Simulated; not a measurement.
## Single-point calculation of C

- system: C (4 atoms in the cell)
- method: DFT PBE, scalar-relativistic, plane waves, PAW, PAW set soft_1, no spin polarisation

The structure derives from an entry of the Crystallography Open Database. Figures and captions count atoms from 1; the log counts them from 0 in places.

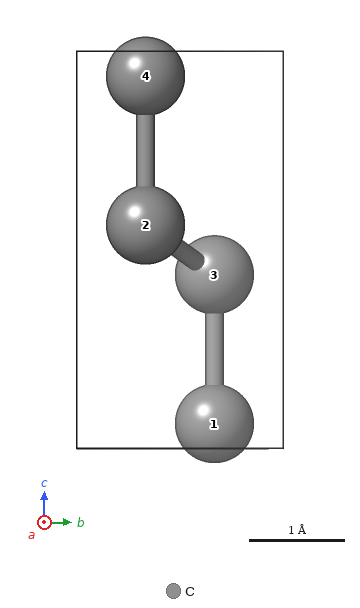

*The input geometry (ball-and-stick view of the cell of the calculation, along the a axis; atoms are numbered from 1 in the order of the input).*

Near neighbours in the crystal (not all of them lie inside the picture): C has 4 C at 1.54 to 1.57 Å.

### Input
```yaml
crystal:
  lattice:
    - [2.5116408627, 0.0, 0.0]
    - [-1.2558204313, 2.1751447923, 0.0]
    - [0.0, 0.0, 4.1802949023]
  atoms:
    - { symbol: C, position: [0.3333333333, 0.6666666667, 0.0627314063] }
    - { symbol: C, position: [0.6666666667, 0.3333333333, 0.5627314063] }
    - { symbol: C, position: [0.3333333333, 0.6666666667, 0.4372685937] }
    - { symbol: C, position: [0.6666666667, 0.3333333333, 0.9372685937] }
basis:
  ecutwfc: 520.0
kpoints:
  mp_grid: { grid: [12, 12, 6] }
hamiltonian:
  xc: pbe
  pseudopotentials: { kind: paw, paw: { folder: soft_1 } }
scf:
  occupations: { method: gaussian, width: 0.05 }
output:
  forces: true
  stress: true
  eigenvalues: true
  write_density: true
  write_potential: true
  elf: true
  volumetric_format: npy
```

Machine: 1 thread of Intel Xeon (Granite Rapids), 64 GiB of memory available, shared host.

Launch command:
```bash
dft run input.yaml --threads 1 --pin off --max-ram 2048MiB --backend cpu --events-out ev --progress --plain --runs-dir out
```

### What the program printed
```
Engine: dft, x86_64-unknown-linux-gnu
Pseudopotentials: kind: paw
Pseudopotential: C, paw, valence charge 4, recommended cutoff 420 eV (normal), [file]
Functional definition: PBE
  parameter kappa = 0.804
  parameter beta = 0.06672455060314922
  exchange = pbe_x(kappa = kappa, mu = beta*pi^2/3)
  correlation = pbe_c(beta = beta)
Crystal: 4 atoms, lattice volume = 22.838 Å³
Basis set: ecut = 520 eV, 627 PW (Γ), exchange–correlation on 40×40×64 points (8 copies of the dense FFT grid, shifted against one another)
Bands: 12, of which v1, the nominal top of the filled ones, is band 8 counted from 1 (7 counted from 0)
Symmetry: 24 space group operations
Space group: P63/mmc (ITA 194), of the structure as read, at distance tolerance 2.8e-5 Å
k-points: 76 of 864
Non-local potential: C, projectors of the file, l = 0: 2, l = 1: 2, l = 2: 1
PAW form: soft (Blöchl's): semilocal exchange-correlation on the pseudo side does not see the compensation charge
PAW one-centre angular grid: C, 110 points (default); XC on 64 Gauss nodes
Initial density: superposition of atomic densities (chi_scale 0.1, normalization cell)
Initial wavefunctions: pseudopotential atomic-orbital guess
Functional: x = pbe(κ = 0.804, μ = 0.2195149727645171), c = pbe(β = 0.06672455060314922)
SCF iter   1: F=—  HF=-1004.236334 eV  |F-HF|=—  |Δ(HF+E_count)|=         —  Δρ=1.37e-1  dr2=3.05e0  ethr=3.10e-3  ⟨swp⟩=5.2  Hψ=4794  notcnv=0
preconditioner: auto → none  [insulator: Δε(μ)=4.460 eV  Ē_g=17.003 eV  σ=0.050 eV  W_gap=1.00  n_scr=2 (ndim 8)  ℏωp=31.1 eV  f_vac=0.000  D(μ)=0.00/eV (n_scr^D=0)  ε∞_Penn≈4.3]
SCF iter   2: F=—  HF=-1003.240652 eV  |F-HF|=—  |Δ(HF+E_count)|=   9.96e-1  Δρ=5.48e-2  dr2=4.27e-1  ethr=3.10e-3  ⟨swp⟩=2.1  Hψ=2384  notcnv=0
SCF iter   3: F=—  HF=-1003.137203 eV  |F-HF|=—  |Δ(HF+E_count)|=   1.03e-1  Δρ=5.94e-3  dr2=2.62e-3  ethr=2.67e-3  ⟨swp⟩=3.0  Hψ=1820  notcnv=0
SCF iter   4: F=—  HF=-1003.138122 eV  |F-HF|=—  |Δ(HF+E_count)|=   9.20e-4  Δρ=2.61e-4  dr2=6.54e-6  ethr=1.64e-5  ⟨swp⟩=2.2  Hψ=1413  notcnv=0
SCF iter   5: F=—  HF=-1003.138127 eV  |F-HF|=—  |Δ(HF+E_count)|=   4.16e-6  Δρ=3.07e-5  dr2=5.34e-8  ethr=6.25e-10  ⟨swp⟩=11.0  Hψ=7356  notcnv=0
SCF iter   6: F=-1003.138127 eV  HF=-1003.138127 eV  |F-HF|=5.50e-11  |Δ(HF+E_count)|=   1.33e-7  Δρ=1.79e-6  dr2=4.75e-10  ethr=3.34e-10  ⟨swp⟩=5.4  Hψ=4974  notcnv=0
SCF 1 converged in 6 iterations: F = -1003.138127 eV  dr2 = 4.75e-10
  greatest PAW one-centre occupation: 0.646 electrons in one spin orbital (limit 2), on the C atom at site 3 (counted from 0), in its partial waves of l = 0
SCF converged after 6 iterations
Free energy (F): -1003.138127 eV
Harris-Foulkes:  -1003.138127 eV  (|F-HF|=5.50e-11)
Internal energy: -1003.138127 eV  (E = F + TS)
E sigma→0 (E₀):  -1003.138127 eV
Fermi energy:    15.188252 eV
--- Per-component energies (eV) ---
  E_band       = 68.633130
  E_kinetic    = 358.608105
  E_local      = -223.632412  (includes V_loc(G=0)·N_el)
  E_nonlocal   = 91.775202
  E_hartree    = 53.983932
  E_xc         = -190.637239
  E_vxc        = -235.429445  (∫ρ·V_xc dr)
  E_paw        = -399.774763  (= ΣΔE_a)
  E_vpaw       = -30.655956  (= ΣTr[D̂ρ^β])
  E_aug_tail   = 0.000009  (compensation charges beyond the density's cutoff)
  E_ewald      = -693.460960
  E_smearing   = -0.000000  (= −TS)
  E_closure    = -0.000000  (closes the sum)
  Σ components = -1003.138127   (vs F -1003.138127, Δ=0.00e0)
--- Forces (eV/Å), atoms counted from 1 ---
  atom   1  C     -0.00000000    -0.00000000    -0.00084837
  atom   2  C     -0.00000000     0.00000000    -0.00084837
  atom   3  C     -0.00000000    -0.00000000     0.00084837
  atom   4  C     -0.00000000     0.00000000     0.00084837
  max |Σ_I F_I| component: 5.09e-17 eV/Å
--- Stress (GPa, compression-positive) ---
       -0.011408      -0.000000       0.000000
       -0.000000      -0.011408       0.000000
        0.000000       0.000000      -0.001681
  P = ⅓ Tr σ = -0.0082 GPa (-0.082 kbar)
--- Band table (eV; the first three rows and the last of 76) ---
  k-point 0: bands = ["-8.1933", "-2.6490", "-0.1067", "10.4439", "10.4439", "13.0378", "13.5074", "13.5074", "18.4801", "18.4801", "18.8433", "21.5370"]
  k-point 1: bands = ["-8.0064", "-3.7447", "1.3066", "10.5903", "10.5903", "11.8380", "13.1873", "13.1873", "18.8326", "18.8326", "19.5014", "21.5100"]
  k-point 2: bands = ["-7.4479", "-5.2641", "3.7605", "9.3293", "11.0154", "11.0154", "12.4620", "12.4620", "19.6837", "19.6837", "20.4876", "21.3997"]
  k-point 75: bands = ["-0.0475", "-0.0475", "1.0644", "1.0644", "4.0523", "4.0523", "9.2360", "9.2360", "20.8898", "20.8898", "22.5700", "22.5700"]
```

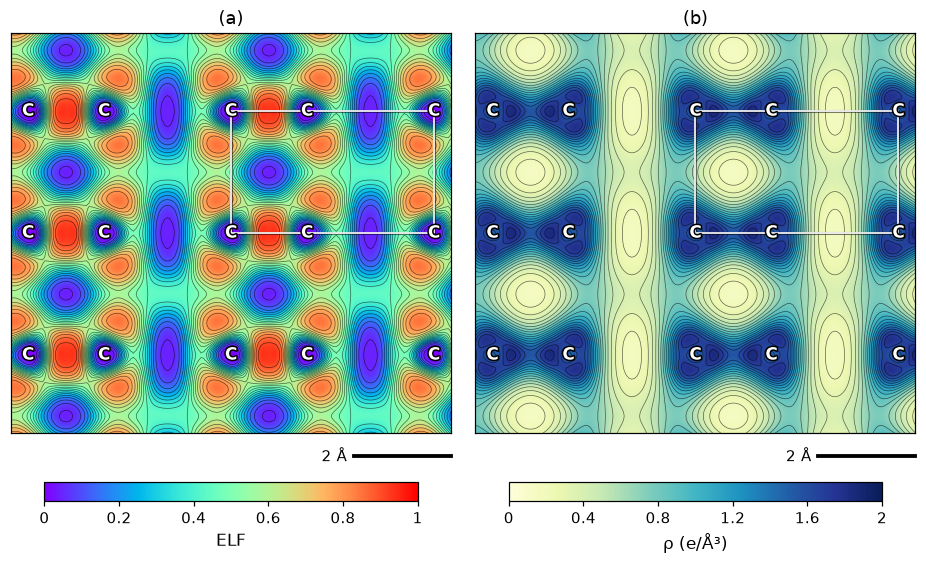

*(a) electron localisation function; (b) valence pseudo-density on the (11̄0) plane of the conventional cell.*

The section cuts through C sites. Away from the nuclei the density in this plane falls to 0.14 e/Å³ at its lowest. Core electrons are frozen (PAW), so the fields are smoothed inside the atomic spheres.

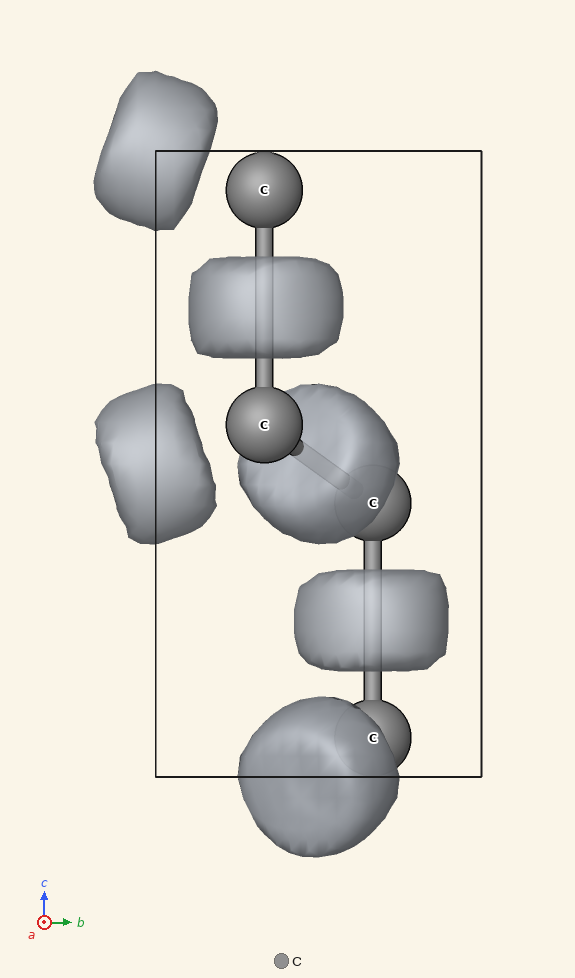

*Isosurface of the electron localisation function at 0.7 (grey), seen along the a axis. Only the valence region is drawn (cores and ρ < 0.01 e/Å³ removed). Sticks mark near contacts. The outline is the cell set on symmetry axes.*

Along the contacts the grid gives the following. C–C (1.54 Å): the ELF peaks at about 0.95 between the atoms, which marks a covalent bond.

### Summary

| quantity | value |
| --- | --- |
| outcome | converged |
| space group (tolerance 0.01 Å) | P6₃/mmc (194) |
| electrons treated | 16 |
| free energy | −1003.1381 eV |
| Fermi energy | 15.188 eV |
| gap on the k-point mesh | 3.36 eV |
| pressure | −0.01 GPa |
| largest force (length of the vector) | 0.001 eV/Å |
| wall time | 1.1 s |
| peak memory | 0.33 GiB |
